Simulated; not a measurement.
BN: single-point calculation

System: BN (8 atoms in the cell).
Method: DFT PBEsol, scalar-relativistic, plane waves, PAW, PAW set soft_1, no spin polarisation.

The structure derives from an entry of the Crystallography Open Database.

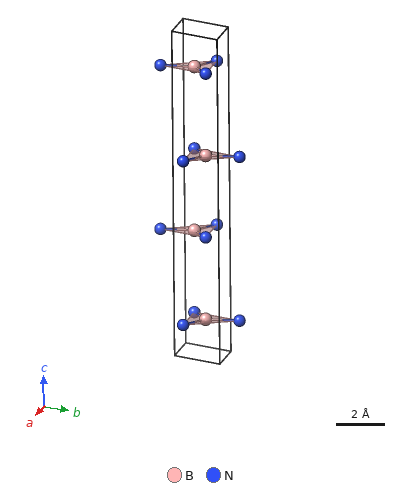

*The structure as given in the input (polyhedral view of the cell of the calculation, set on other vectors, seen slightly off an axis; polyhedra are completed across the faces of the cell).*

**Input**
```yaml
crystal:
  lattice:
    - [-2.5037762076, 0.0, 0.0]
    - [-1.2518881038, -2.1683338012, 0.0]
    - [-0.312972026, -0.5420834503, 14.0681940116]
  atoms:
    - { symbol: B, position: [0.3333333333, 0.1145833333, 0.875] }
    - { symbol: B, position: [0.3333333333, 0.2395833333, 0.375] }
    - { symbol: B, position: [0.6666666667, 0.6354166667, 0.125] }
    - { symbol: B, position: [0.6666666667, 0.5104166667, 0.625] }
    - { symbol: "N", position: [0.3333333333, 0.3020833333, 0.125] }
    - { symbol: "N", position: [0.3333333333, 0.1770833333, 0.625] }
    - { symbol: "N", position: [0.6666666667, 0.4479166667, 0.875] }
    - { symbol: "N", position: [0.6666666667, 0.5729166667, 0.375] }
basis:
  ecutwfc: 520.0
kpoints:
  mp_grid: { grid: [10, 10, 2] }
hamiltonian:
  xc: pbesol
  pseudopotentials: { kind: paw, paw: { folder: soft_1 } }
scf:
  occupations: { method: gaussian, width: 0.05 }
output:
  forces: true
  stress: true
  eigenvalues: true
  write_density: true
  write_potential: true
  elf: true
  volumetric_format: npy
```

Machine: 2 threads of Arm Neoverse N1, 98 GiB of memory available, shared host.

Launched with:
```bash
dft run input.yaml --threads 2 --pin off --max-ram 4096MiB --backend cpu --events-out ev --progress --plain --runs-dir out
```

**Output**
```
Warning: [file] the record states the generating functional pbe (its physics header spells it `PBE`), which answers neither for hamiltonian.xc's functional nor for the pbesol family's — results may be inconsistent (PPs are generated against a specific XC)
Warning: [file] the record states the generating functional pbe (its physics header spells it `PBE`), which answers neither for hamiltonian.xc's functional nor for the pbesol family's — results may be inconsistent (PPs are generated against a specific XC)
Engine: dft, aarch64-unknown-linux-gnu
Pseudopotentials: kind: paw
Pseudopotential: B, paw, valence charge 3, recommended cutoff 420 eV (normal), [file]
Pseudopotential: N, paw, valence charge 5, recommended cutoff 420 eV (normal), [file]
Functional definition: PBEsol
  exchange = pbesol_x
  correlation = pbesol_c
Crystal: 8 atoms, lattice volume = 76.377 Å³
Basis set: ecut = 520 eV, 2075 PW (Γ), exchange–correlation on 40×40×216 points (8 copies of the dense FFT grid, shifted against one another)
Bands: 24, of which v1, the nominal top of the filled ones, is band 16 counted from 1 (15 counted from 0)
Symmetry: 2 space group operations
Space group: P-1 (ITA 2), of the structure as read, at distance tolerance 4.2e-5 Å
k-points: 104 of 200
Non-local potential: B, projectors of the file, l = 0: 2, l = 1: 2, l = 2: 1
Non-local potential: N, projectors of the file, l = 0: 2, l = 1: 2, l = 2: 1
PAW form: soft (Blöchl's): semilocal exchange-correlation on the pseudo side does not see the compensation charge
PAW frozen core: B, regenerated for the run's functional, and the local potential with it (the file was generated under x = pbe(κ = 0.804, μ = 0.2195149727645171), c = pbe(β = 0.06672455060314922))
PAW frozen core: N, regenerated for the run's functional, and the local potential with it (the file was generated under x = pbe(κ = 0.804, μ = 0.2195149727645171), c = pbe(β = 0.06672455060314922))
PAW one-centre angular grid: B, 110 points (default); XC on 64 Gauss nodes
PAW one-centre angular grid: N, 110 points (default); XC on 64 Gauss nodes
Initial density: superposition of atomic densities (chi_scale 0.1, normalization cell, long waves kept (reshape's long-wave potential 0.01 eV rms))
Initial wavefunctions: pseudopotential atomic-orbital guess
Functional: x = pbesol(κ = 0.804, μ = 0.12345679012345678), c = pbesol(β = 0.046)
SCF iter   1: F=—  HF=-2140.329507 eV  |F-HF|=—  |Δ(HF+E_count)|=         —  Δρ=1.38e-1  dr2=1.44e1  ethr=3.10e-3  ⟨swp⟩=6.3  Hψ=12781  notcnv=0  defer=1
preconditioner: auto → none  [insulator: Δε(μ)=5.632 eV  Ē_g=16.913 eV  σ=0.050 eV  W_gap=1.00  n_scr=10 (ndim 8)  ℏωp=24.0 eV  f_vac=0.000  D(μ)=0.00/eV (n_scr^D=0)  ε∞_Penn≈3.0]
SCF iter   2: F=—  HF=-2135.466522 eV  |F-HF|=—  |Δ(HF+E_count)|=    4.86e0  Δρ=4.55e-2  dr2=1.04e0  ethr=3.10e-3  ⟨swp⟩=3.3  Hψ=6013  notcnv=0  defer=380
SCF iter   3: F=—  HF=-2135.151431 eV  |F-HF|=—  |Δ(HF+E_count)|=   3.15e-1  Δρ=1.21e-2  dr2=5.34e-2  ethr=3.10e-3  ⟨swp⟩=3.3  Hψ=4865  notcnv=0  defer=375
SCF iter   4: F=—  HF=-2135.149533 eV  |F-HF|=—  |Δ(HF+E_count)|=   1.90e-3  Δρ=1.44e-3  dr2=7.15e-4  ethr=1.67e-4  ⟨swp⟩=3.0  Hψ=4820  notcnv=0  defer=375
SCF iter   5: F=—  HF=-2135.149881 eV  |F-HF|=—  |Δ(HF+E_count)|=   3.48e-4  Δρ=7.11e-5  dr2=4.03e-6  ethr=2.24e-6  ⟨swp⟩=2.8  Hψ=3963  notcnv=0  defer=375
SCF iter   6: F=—  HF=-2135.149873 eV  |F-HF|=—  |Δ(HF+E_count)|=   8.18e-6  Δρ=3.71e-5  dr2=5.13e-6  ethr=3.13e-10  ⟨swp⟩=17.6  Hψ=23350  notcnv=0
SCF iter   7: F=—  HF=-2135.149872 eV  |F-HF|=—  |Δ(HF+E_count)|=   1.29e-6  Δρ=9.49e-6  dr2=1.78e-7  ethr=1.26e-8  ⟨swp⟩=2.1  Hψ=3206  notcnv=0
SCF iter   8: F=-2135.149871 eV  HF=-2135.149871 eV  |F-HF|=1.81e-10  |Δ(HF+E_count)|=   1.73e-8  Δρ=2.02e-6  dr2=3.06e-9  ethr=3.13e-10  ⟨swp⟩=9.9  Hψ=15360  notcnv=0
SCF 1 converged in 8 iterations: F = -2135.149871 eV  dr2 = 3.06e-9
  greatest PAW one-centre occupation: 0.797 electrons in one spin orbital (limit 2), on the N atom at site 6 (counted from 0), in its partial waves of l = 0
SCF converged after 8 iterations
Free energy (F): -2135.149871 eV
Harris-Foulkes:  -2135.149871 eV  (|F-HF|=1.81e-10)
Internal energy: -2135.149871 eV  (E = F + TS)
E sigma→0 (E₀):  -2135.149871 eV
Fermi energy:    6.141777 eV
--- Per-component energies (eV) ---
  E_band       = -97.403852
  E_kinetic    = 722.827454
  E_local      = -1436.013189  (includes V_loc(G=0)·N_el)
  E_nonlocal   = 173.484413
  E_hartree    = 494.326584
  E_xc         = -363.846373
  E_vxc        = -450.745224  (∫ρ·V_xc dr)
  E_paw        = -796.592658  (= ΣΔE_a)
  E_vpaw       = -95.610065  (= ΣTr[D̂ρ^β])
  E_aug_tail   = -0.000131  (compensation charges beyond the density's cutoff)
  E_ewald      = -929.507211
  E_core_change = 0.171239  (= ΣΔE_core)
  E_smearing   = -0.000000  (= −TS)
  E_closure    = 0.000000  (closes the sum)
  Σ components = -2135.149871   (vs F -2135.149871, Δ=0.00e0)
--- Forces (eV/Å), atoms counted from 1 ---
  atom   1  B      0.00248432    -0.00434826    -0.00868896
  atom   2  B      0.00001864     0.00000893     0.00006321
  atom   3  B     -0.00248432     0.00434826     0.00868896
  atom   4  B     -0.00001864    -0.00000893    -0.00006321
  atom   5  N      0.01423785     0.00050861     0.00316192
  atom   6  N      0.00001176     0.00003332    -0.00001107
  atom   7  N     -0.01423785    -0.00050861    -0.00316192
  atom   8  N     -0.00001176    -0.00003332     0.00001107
  max |Σ_I F_I| component: 5.15e-19 eV/Å
--- Stress (GPa, compression-positive) ---
       -0.003573       0.018298       0.086863
        0.018298      -0.075401       0.035292
        0.086863       0.035292       0.105212
  P = ⅓ Tr σ = 0.0087 GPa (0.087 kbar)
--- Band table (eV; the first three rows and the last of 104) ---
  k-point 0: bands = ["-13.6394", "-13.5452", "-13.5451", "-13.4466", "-1.9838", "-1.2527", "-1.2519", "-0.3536", "2.7626", "2.7640", "2.7678", "2.7714", "2.7728", "2.7749", "2.7805", "2.7820", "8.8250", "10.9032", "10.9094", "13.5538", "15.6129", "15.6214", "15.6354", "15.6500"]
  k-point 1: bands = ["-13.6127", "-13.6118", "-13.4764", "-13.4754", "-1.7818", "-1.7816", "-0.6422", "-0.6404", "2.7637", "2.7651", "2.7657", "2.7685", "2.7743", "2.7781", "2.7800", "2.7807", "9.4201", "9.4255", "12.6192", "12.6294", "15.6187", "15.6239", "15.6240", "15.6424"]
  k-point 2: bands = ["-13.4442", "-13.3558", "-13.3484", "-13.2560", "-1.7147", "-1.0244", "-0.9634", "-0.1084", "1.9705", "1.9790", "1.9857", "1.9905", "2.3945", "2.4041", "2.4069", "2.4169", "9.1745", "11.0927", "11.2556", "13.5102", "15.3266", "15.4751", "15.4952", "15.5626"]
  k-point 103: bands = ["-10.4492", "-10.4303", "-10.4273", "-10.4080", "-4.8515", "-4.8256", "-4.8160", "-4.7918", "-0.0587", "-0.0569", "-0.0349", "-0.0310", "2.8515", "2.9859", "3.2777", "3.4393", "8.3459", "8.7100", "8.9128", "9.2953", "13.6393", "13.6897", "13.9415", "13.9902"]
```

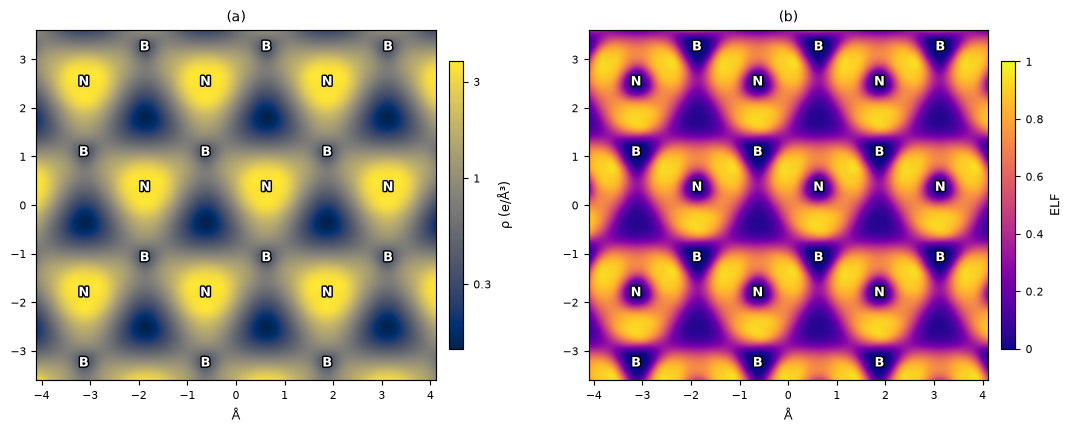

*(a) valence charge density (pseudo); (b) electron localisation function on the (001) plane of the conventional cell.*

B–N (1.45 Å): ρ is about 1.8 e/Å³ halfway; the ELF peaks at about 0.95 between the atoms (a shared but strongly polarised pair). Away from the nuclei the density in this plane falls to 0.14 e/Å³ at its lowest. The fields are those of the smooth PAW valence density.

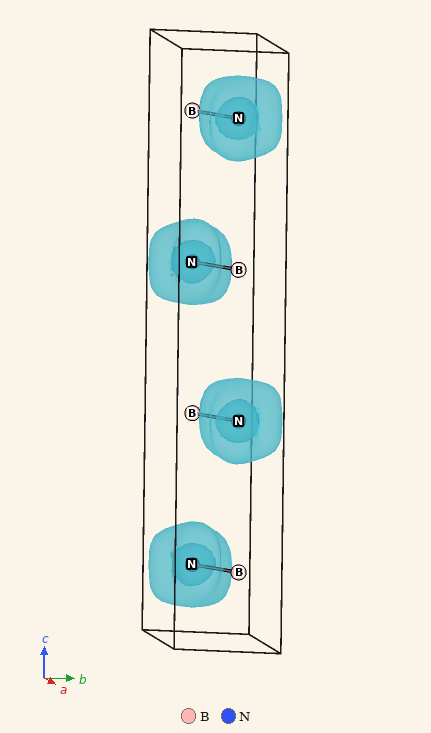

*Isosurface of the electron localisation function at 0.7 (cyan), seen slightly off an axis. Only the valence region is drawn (cores and ρ < 0.01 e/Å³ removed). Sticks mark near contacts. The outline is the cell set on symmetry axes.*

**Key numbers**

- outcome: converged
- space group (tolerance 0.01 Å): P-1 (2)
- electrons treated: 32
- free energy: −2135.1499 eV
- Fermi energy: 6.142 eV
- gap on the k-point mesh: 4.09 eV
- pressure: 0.01 GPa
- largest force (length of the vector): 0.015 eV/Å
- wall time: 24 s (CPU time 47 s)
- peak memory: 0.47 GiB

**Notes**

Warnings of the run: the PAW datasets were made with another functional.
